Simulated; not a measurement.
**AuCClO: band-structure calculation**

System: AuCClO (Cmcm, 8 atoms in the cell).
Method: DFT LDA, scalar-relativistic, plane waves, PAW, no spin polarisation.

The structure derives from a Materials Project entry.

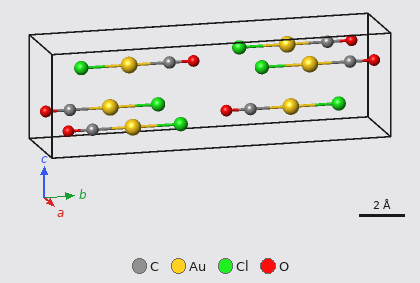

*The input geometry (ball-and-stick view of the cell 2 times as large as that of the calculation, set on its symmetry axes, seen slightly off an axis).*

Near neighbours in the crystal (not all of them lie inside the picture): C has 1 Au at 1.89 Å and 1 O at 1.13 Å; Au has 1 C at 1.89 Å and 1 Cl at 2.25 Å; Cl has 1 Au at 2.25 Å; O has 1 C at 1.13 Å.

**Input file**
```yaml
crystal:
  lattice:
    - [1.9669340798, -7.9449595091, 0.0]
    - [1.9669340798, 7.9449595091, 0.0]
    - [0.0, 0.0, 4.8290707559]
  atoms:
    - { symbol: C, position: [0.8803493771, 0.1196506229, 0.25] }
    - { symbol: C, position: [0.1196506229, 0.8803493771, 0.75] }
    - { symbol: Au, position: [0.7612943945, 0.2387056055, 0.25] }
    - { symbol: Au, position: [0.2387056055, 0.7612943945, 0.75] }
    - { symbol: Cl, position: [0.380182541, 0.619817459, 0.75] }
    - { symbol: Cl, position: [0.619817459, 0.380182541, 0.25] }
    - { symbol: O, position: [0.9514543038, 0.0485456962, 0.25] }
    - { symbol: O, position: [0.0485456962, 0.9514543038, 0.75] }
basis:
  ecutwfc: 420
kpoints:
  mp_grid: { grid: [8, 8, 6] }
  band_path:
    path:
      - [[0.0, 0.0, 0.0], [-0.5, 0.5, 0.0], [-0.26532273, 0.73467727, 0.0]]
      - [[0.26532273, 0.26532273, 0.0], [0.0, 0.0, 0.0], [0.0, 0.0, 0.5], [0.26532273, 0.26532273, 0.5]]
      - [[-0.26532273, 0.73467727, 0.5], [-0.5, 0.5, 0.5], [-0.5, 0.5, 0.0]]
      - [[0.0, 0.0, 0.0], [0.0, 0.5, 0.0], [0.0, 0.5, 0.5], [0.0, 0.0, 0.5], [-0.5, 0.5, 0.5]]
    npoints: 14
hamiltonian:
  xc: lda
scf:
  occupations: { method: gaussian, width: 0.02 }
  n_extra_bands: 20
output:
  forces: true
  stress: true
  eigenvalues: true
  populations: true
  dos: { projected: true, de: 0.02, nscf_kmesh: { grid: [12, 12, 9] } }
  bader: true
  write_density: true
  write_potential: true
  elf: true
  volumetric_format: npy
```

Run on 4 threads of Intel Xeon @ 2.50GHz (Skylake/Cascade Lake), 189 GiB of memory available, shared host.

Run as:
```bash
dft run input.yaml --threads 4 --pin off --max-ram 10240MiB --backend cpu --events-out ev --progress --plain --runs-dir out
```

**What the program printed**
```
basis.fft_grid_basis auto: the FFT boxes are laid along the combinations [[1, 1, 0], [0, 1, 0], [0, 0, 1]] of the cell's own vectors, 3.934, 8.185 and 4.829 Å long. The dense box has 27×60×36 points. Along the cell's own vectors, as sized, it would have 60×60×36, 2.22 times as many. Of the 8 symmetry operations that the crystal satisfies within crystal.symmetry.tolerance (time reversal apart; of a slab, those that keep its plane) the dense box along the cell's own vectors carries 8, and the one as laid loses 4 of those. basis.fft_grid_basis: typed keeps the cell's own vectors: state it where this run's energies or levels are differenced outside the engine with another run's, or held beside a run that keeps those vectors. Those combinations have planes normal to reciprocal vector 3, as the cell's own vectors have. Each planar average written beside output.write_density, output.write_potential has a row for each plane of the box: 36. The volumetric files lie along those combinations, not along the cell's own vectors: a cube or XSF file states them, and fields.json those of NumPy files.
scf.n_extra_bands = 20 over 36 filled bands (N_el = 72.0): the run solves 56 bands
Engine: dft, x86_64-unknown-linux-gnu
Pseudopotentials: kind: paw
Pseudopotential: C, paw, valence charge 4, recommended cutoff 420 eV (normal), C.paw
Pseudopotential: Au, paw, valence charge 19, recommended cutoff 420 eV (normal), Au.paw
Pseudopotential: Cl, paw, valence charge 7, recommended cutoff 420 eV (normal), Cl.paw
Pseudopotential: O, paw, valence charge 6, recommended cutoff 420 eV (normal), O.paw
Functional definition: SPW92
  exchange = slater_x
  correlation = pw_c
Crystal: 8 atoms, lattice volume = 150.930 Å³
Basis set: ecut = 420 eV, 2969 PW (Γ), FFT grids on a1+a2, a2, a3
Bands: 56, of which v1, the nominal top of the filled ones, is band 36 counted from 1 (35 counted from 0)
Symmetry: 8 space group operations
Space group: Cmcm (ITA 63), of the structure as read, at distance tolerance 5.3e-5 Å
k-points: 84 of 384
Non-local potential: C, projectors of the file, l = 0: 2, l = 1: 2, l = 2: 1
Non-local potential: Au, projectors of the file, l = 0: 3, l = 1: 2, l = 2: 2, l = 3: 1
Non-local potential: Cl, projectors of the file, l = 0: 2, l = 1: 2, l = 2: 2
Non-local potential: O, projectors of the file, l = 0: 2, l = 1: 2, l = 2: 1
PAW form: soft (Blöchl's): semilocal exchange-correlation on the pseudo side does not see the compensation charge
PAW frozen core: C, regenerated for the run's functional, and the local potential with it (the file was generated under x = pbe(κ = 0.804, μ = 0.2195149727645171), c = pbe(β = 0.06672455060314922))
PAW frozen core: Au, regenerated for the run's functional, and the local potential with it (the file was generated under x = pbe(κ = 0.804, μ = 0.2195149727645171), c = pbe(β = 0.06672455060314922))
PAW frozen core: Cl, regenerated for the run's functional, and the local potential with it (the file was generated under x = pbe(κ = 0.804, μ = 0.2195149727645171), c = pbe(β = 0.06672455060314922))
PAW frozen core: O, regenerated for the run's functional, and the local potential with it (the file was generated under x = pbe(κ = 0.804, μ = 0.2195149727645171), c = pbe(β = 0.06672455060314922))
PAW one-centre angular grid: C, 110 points (default); XC on 64 Gauss nodes
PAW one-centre angular grid: Au, 590 points (default); XC on 64 Gauss nodes
PAW one-centre angular grid: Cl, 110 points (default); XC on 64 Gauss nodes
PAW one-centre angular grid: O, 110 points (default); XC on 64 Gauss nodes
Initial density: superposition of atomic densities (neutral atoms: chi_scale 0, normalization atom), corrected by the library's trained network
Initial wavefunctions: pseudopotential atomic-orbital guess
Functional: x = slater, c = lda
SCF iter   1: F=—  HF=-29412.065307 eV  |F-HF|=—  |Δ(HF+E_count)|=         —  Δρ=1.22e-2  dr2=3.15e-1  ethr=1.77e-3  ⟨swp⟩=6.6  Hψ=21768  notcnv=0  defer=482
preconditioner: auto → Resta (q_TF=auto, 2.412 Å⁻¹)  ε∞=3.3  [insulator: Δε(μ)=1.857 eV  Ē_g=14.830 eV  σ=0.020 eV  W_gap=1.00  n_scr=40 (ndim 8)  ℏωp=22.6 eV  f_vac=0.101  D(μ)=0.00/eV (n_scr^D=0)  ε∞_Penn≈3.3]
SCF iter   2: F=—  HF=-29412.014289 eV  |F-HF|=—  |Δ(HF+E_count)|=   5.10e-2  Δρ=7.49e-3  dr2=5.57e-2  ethr=4.37e-4  ⟨swp⟩=2.0  Hψ=8353  notcnv=0  defer=1137
SCF iter   3: F=—  HF=-29412.002719 eV  |F-HF|=—  |Δ(HF+E_count)|=   1.16e-2  Δρ=2.62e-3  dr2=7.04e-3  ethr=7.73e-5  ⟨swp⟩=2.0  Hψ=6458  notcnv=0  defer=1139
SCF iter   4: F=—  HF=-29412.000776 eV  |F-HF|=—  |Δ(HF+E_count)|=   1.94e-3  Δρ=6.66e-4  dr2=4.89e-4  ethr=9.77e-6  ⟨swp⟩=2.8  Hψ=5688  notcnv=0  defer=1139
SCF iter   5: F=—  HF=-29412.000679 eV  |F-HF|=—  |Δ(HF+E_count)|=   9.73e-5  Δρ=1.56e-4  dr2=5.31e-5  ethr=6.80e-7  ⟨swp⟩=2.6  Hψ=5915  notcnv=0  defer=1139
SCF iter   6: F=—  HF=-29412.000684 eV  |F-HF|=—  |Δ(HF+E_count)|=   5.24e-6  Δρ=6.19e-5  dr2=6.22e-6  ethr=7.38e-8  ⟨swp⟩=2.0  Hψ=4599  notcnv=0  defer=1139
SCF iter   7: F=—  HF=-29412.000685 eV  |F-HF|=—  |Δ(HF+E_count)|=   1.13e-6  Δρ=1.71e-5  dr2=5.35e-7  ethr=8.65e-9  ⟨swp⟩=2.8  Hψ=6147  notcnv=0  defer=1139
SCF iter   8: F=-29412.000685 eV  HF=-29412.000685 eV  |F-HF|=8.08e-9  |Δ(HF+E_count)|=   9.72e-8  Δρ=4.03e-6  dr2=2.86e-8  ethr=1.39e-10  ⟨swp⟩=18.3  Hψ=37499  notcnv=0
SCF 1 converged in 8 iterations: F = -29412.000685 eV  dr2 = 2.86e-8
  greatest PAW one-centre occupation: 1.002 electrons in one spin orbital (limit 2), on the Au atom at site 3 (counted from 0), in its partial waves of l = 0
```

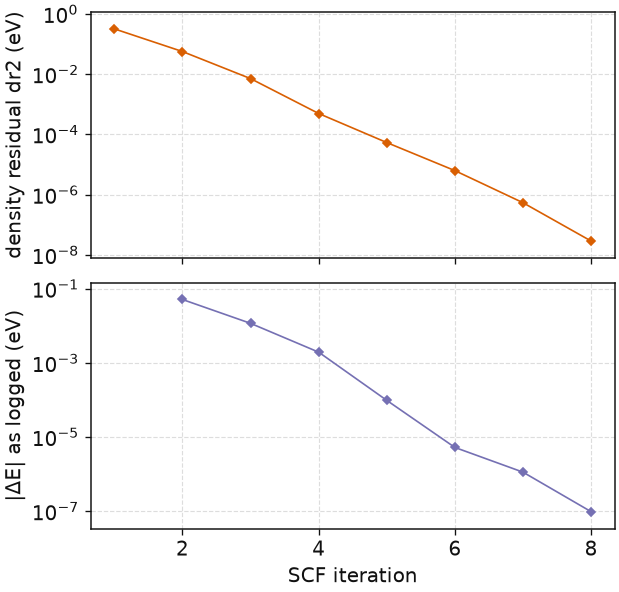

*Convergence of the self-consistent field: density residual dr2 and size of the energy change against the SCF iteration.*

The residual falls at every step.

```
NSCF: frozen V_eff on 158 k-points
NSCF: frozen V_eff on 215 k-points
SCF converged after 8 iterations
Free energy (F): -29412.000685 eV
Harris-Foulkes:  -29412.000685 eV  (|F-HF|=8.08e-9)
Internal energy: -29412.000685 eV  (E = F + TS)
E sigma→0 (E₀):  -29412.000685 eV
Fermi energy:    6.221912 eV
--- Per-component energies (eV) ---
  E_band       = -1098.273661
  E_kinetic    = 2041.456760
  E_local      = -9062.021216  (includes V_loc(G=0)·N_el)
  E_nonlocal   = 380.983268
  E_hartree    = 3721.065188
  E_xc         = -894.997767
  E_vxc        = -1083.957365  (∫ρ·V_xc dr)
  E_paw        = -20573.142681  (= ΣΔE_a)
  E_vpaw       = -816.871151  (= ΣTr[D̂ρ^β])
  E_aug_tail   = 0.007804  (compensation charges beyond the density's cutoff)
  E_ewald      = -5027.097966
  E_core_change = 1.745927  (= ΣΔE_core)
  E_smearing   = -0.000000  (= −TS)
  E_closure    = 0.000000  (closes the sum)
  Σ components = -29412.000685   (vs F -29412.000685, Δ=0.00e0)
--- Forces (eV/Å), atoms counted from 1 ---
  atom   1  C      0.00000000     0.00056714     0.00000000
  atom   2  C      0.00000000    -0.00056714    -0.00000000
  atom   3  Au     0.00000000     0.00295590     0.00000000
  atom   4  Au     0.00000000    -0.00295590    -0.00000000
  atom   5  Cl     0.00000000    -0.00224002    -0.00000000
  atom   6  Cl     0.00000000     0.00224002     0.00000000
  atom   7  O      0.00000000    -0.00419497     0.00000000
  atom   8  O      0.00000000     0.00419497    -0.00000000
  max |Σ_I F_I| component: 0.00e0 eV/Å
--- Stress (GPa, compression-positive) ---
       -0.045160      -0.000000       0.000000
       -0.000000      -0.032817      -0.000000
        0.000000      -0.000000       0.049176
  P = ⅓ Tr σ = -0.0096 GPa (-0.096 kbar)
--- Band table (eV; the first three rows and the last of 84) ---
  k-point 0: bands = ["-100.2015", "-100.1996", "-51.9909", "-51.9859", "-51.3040", "-51.2909", "-51.2638", "-51.2600", "-18.4286", "-18.3391", "-9.3898", "-9.2236", "-4.4517", "-4.3897", "-2.3055", "-1.9125", "-1.7365", "-1.5035", "-1.4914", "-1.2336", "0.1669", "0.7969", "0.9521", "1.0455", "1.0790", "1.2597", "1.3709", "1.3794", "1.3983", "2.7274", "3.1219", "3.3730", "3.6502", "3.9391", "4.1251", "5.3247", "7.7070", "8.6491", "8.6715", "8.8942", "9.4337", "10.7133", "12.1395", "12.2906", "12.8168", "12.8244", "12.8994", "13.2753", "15.4739", "15.8924", "16.2752", "16.2815", "17.0287", "17.0684", "17.4837", "17.5527"]
  k-point 1: bands = ["-100.2013", "-100.1997", "-51.9905", "-51.9862", "-51.3010", "-51.2891", "-51.2656", "-51.2630", "-18.4220", "-18.3445", "-9.3766", "-9.2331", "-4.4694", "-4.4118", "-2.2955", "-1.9979", "-1.6259", "-1.4657", "-1.4458", "-1.2416", "0.2544", "0.7619", "0.9217", "0.9416", "1.2021", "1.2167", "1.3502", "1.5000", "1.5945", "2.6206", "3.0329", "3.1230", "3.7256", "3.9082", "4.0860", "4.9658", "7.7161", "8.6285", "8.6570", "8.7757", "9.4631", "10.3339", "12.3380", "12.9703", "13.0135", "13.1226", "13.2334", "13.7451", "14.9854", "15.7984", "16.6112", "16.7025", "16.9065", "17.4799", "17.7125", "17.7532"]
  k-point 2: bands = ["-100.2010", "-100.2000", "-51.9896", "-51.9872", "-51.2930", "-51.2842", "-51.2711", "-51.2706", "-18.4045", "-18.3598", "-9.3423", "-9.2600", "-4.4982", "-4.4605", "-2.2613", "-2.1097", "-1.4527", "-1.4014", "-1.3399", "-1.2702", "0.2682", "0.5918", "0.9656", "1.0849", "1.2272", "1.4368", "1.5771", "1.7082", "1.7581", "2.3474", "2.6264", "2.7133", "3.8009", "3.8509", "3.9899", "4.2618", "7.8781", "8.4990", "8.5946", "8.6199", "9.5441", "9.9379", "12.7456", "13.2861", "13.5617", "13.9291", "13.9846", "14.6140", "15.5326", "15.7212", "16.0298", "17.4926", "17.5174", "17.6159", "18.1553", "18.4172"]
  k-point 83: bands = ["-100.2005", "-100.2005", "-51.9884", "-51.9884", "-51.2821", "-51.2821", "-51.2774", "-51.2774", "-18.3815", "-18.3815", "-9.3063", "-9.3063", "-4.3550", "-4.3550", "-2.5483", "-2.5483", "-1.3187", "-1.3187", "-1.2448", "-1.2448", "0.4713", "0.4713", "1.0369", "1.0369", "1.6070", "1.6070", "1.9058", "1.9058", "2.0728", "2.0728", "2.1659", "2.1659", "3.8540", "3.8540", "3.9717", "3.9717", "8.2439", "8.2439", "8.4613", "8.4613", "9.2449", "9.2449", "14.0071", "14.0071", "14.0973", "14.0973", "15.3230", "15.3230", "15.5226", "15.5226", "16.6107", "16.6107", "17.1130", "17.1130", "17.6778", "17.6778"]
--- Löwdin populations: 8 sites ---
  site symbol       q [e]
     0      C      3.7947
     1      C      3.7947
     2     Au     18.4885
     3     Au     18.4885
     4     Cl      7.4035
     5     Cl      7.4035
     6      O      6.0465
     7      O      6.0465
  spilling = 0.007409 (of n_electrons = 72.000000)
--- Bader charges: 8 sites ---
  site symbol  charge [e]  shift [e]
     0      C      1.1690     0.0067
     1      C      1.1689     0.0067
     2     Au      0.3154     0.0003
     3     Au      0.3154     0.0003
     4     Cl     -0.4107     0.0017
     5     Cl     -0.4107     0.0017
     6      O     -1.0737     0.0047
     7      O     -1.0736     0.0047
  estimated error of the sums over rays = 5.3e-4 e
```

**File bader_charges.tsv**
```
# site	symbol	x_ang	y_ang	z_ang	partial_charge_e	electrons	volume_ang3	relative_density_drop	shared_charge_e	partial_wave_shift_e
# quadrature_error_electrons = 5.3e-4
0	C	1.9669	-6.0437	1.2073	1.16898	4.83102	8.25	-	1.16898	0.00672
1	C	1.9669	6.0437	3.6218	1.16892	4.83108	8.25	-	1.16892	0.00672
2	Au	1.9669	-4.1519	1.2073	0.31541	78.68459	22.17	-	0.31541	0.00027
3	Au	1.9669	4.1519	3.6218	0.31541	78.68459	22.17	-	0.31541	0.00027
4	Cl	1.9669	1.9039	3.6218	-0.41072	17.41072	27.53	-	-0.41072	0.00175
5	Cl	1.9669	-1.9039	1.2073	-0.41072	17.41072	27.53	-	-0.41072	0.00175
6	O	1.9669	-7.1736	1.2073	-1.07366	9.07366	17.52	-	-1.07366	0.00470
7	O	1.9669	7.1736	3.6218	-1.07360	9.07360	17.52	-	-1.07360	0.00470
```

**File populations.tsv**
```
# site	symbol	l	j	q
# orbitals = lowdin
# n_electrons = 72.000000
# spilling = 0.007409
0	C	0_2S	-	1.270189
0	C	1_2P	-	2.524557
1	C	0_2S	-	1.270189
1	C	1_2P	-	2.524557
2	Au	0_5S	-	1.988223
2	Au	0_6S	-	1.049932
2	Au	1_5P	-	5.991422
2	Au	2_5D	-	9.458891
3	Au	0_5S	-	1.988223
3	Au	0_6S	-	1.049932
3	Au	1_5P	-	5.991422
3	Au	2_5D	-	9.458891
4	Cl	0_3S	-	1.938454
4	Cl	1_3P	-	5.465091
5	Cl	0_3S	-	1.938454
5	Cl	1_3P	-	5.465091
6	O	0_2S	-	1.615375
6	O	1_2P	-	4.431134
7	O	0_2S	-	1.615375
7	O	1_2P	-	4.431134
```

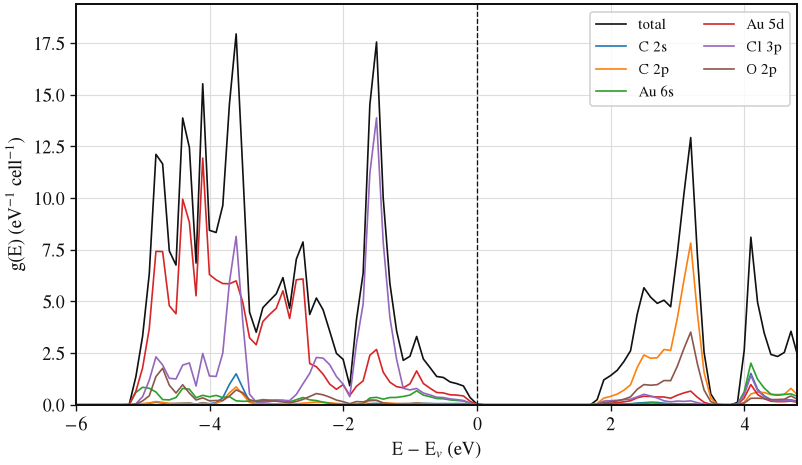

*Density of states (projected on Löwdin-orthogonalised atomic shells), with energies from the valence-band top.*

There is a gap of 1.79 eV on the k-point mesh.

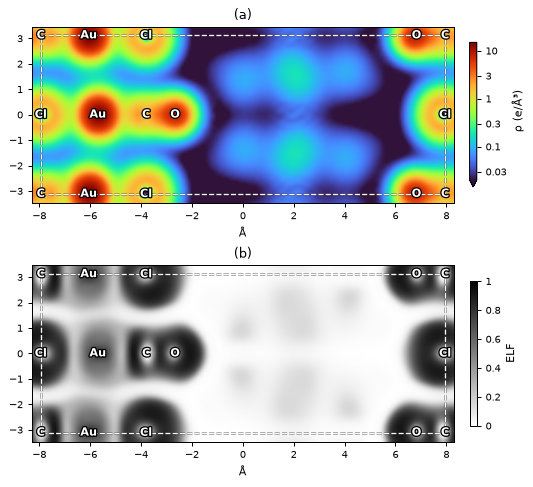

*(a) valence charge density (pseudo); (b) ELF on the (101) plane of the conventional cell.*

Atoms in the plane: C, Au, Cl and O. C–O (1.13 Å): ρ at the midpoint is about 4.1 e/Å³; the ELF peaks at about 0.85 between the atoms (inside overlapping PAW spheres, so only a guide) (a multiple bond by its length, whose ELF region spreads away from the axis). Au–C (1.89 Å): the density is about 1.3 e/Å³ at the midpoint; the ELF is about 0.30 at the midpoint. Au–Cl (2.25 Å): ρ at the midpoint is about 0.79 e/Å³; the ELF is about 0.35 at the midpoint. Away from the nuclei the density in this plane falls to 0.007 e/Å³ at its lowest. The strong features right at Au lie inside the PAW spheres (semicore, d or f shells) and say nothing about bonding. In a PAW calculation such maps are meaningful between the atoms, not at the nuclei.

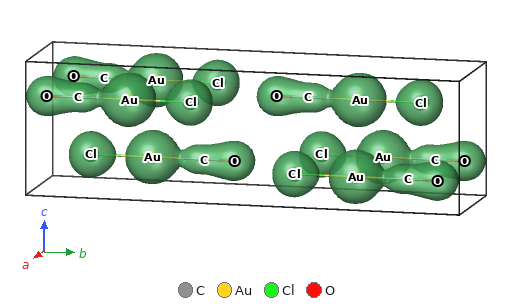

*Isosurface of the valence pseudo-density at 1 e/Å³ (green), seen slightly off an axis. Sticks mark near contacts. The outline is the cell set on symmetry axes.*

At this value the density breaks into separate islands; it holds about 65 % of the electrons treated as valence (semicore included). It is pinched off along the Au–Cl (2.25 Å) contacts. On the grid the lowest density along these lines, outside the cores, is 3.8 e/Å³ (C–O, 1.13 Å), 1.2 e/Å³ (Au–C, 1.89 Å) and 0.79 e/Å³ (Au–Cl, 2.25 Å).

**Results in brief**

| quantity | value |
| --- | --- |
| outcome | converged |
| space group (tolerance 0.01 Å) | Cmcm (63) |
| electrons treated | 72 |
| free energy | −29412.0007 eV |
| Fermi energy | 6.222 eV |
| gap on the k-point mesh | 1.79 eV |
| gap on the band path | 1.78 eV |
| pressure | −0.01 GPa |
| largest force (length of the vector) | 0.004 eV/Å |
| wall time | 2.1 min (CPU time 7.9 min) |
| peak memory | 1.3 GiB |

**Remarks**

Spin–orbit coupling is left out, which matters for Au.
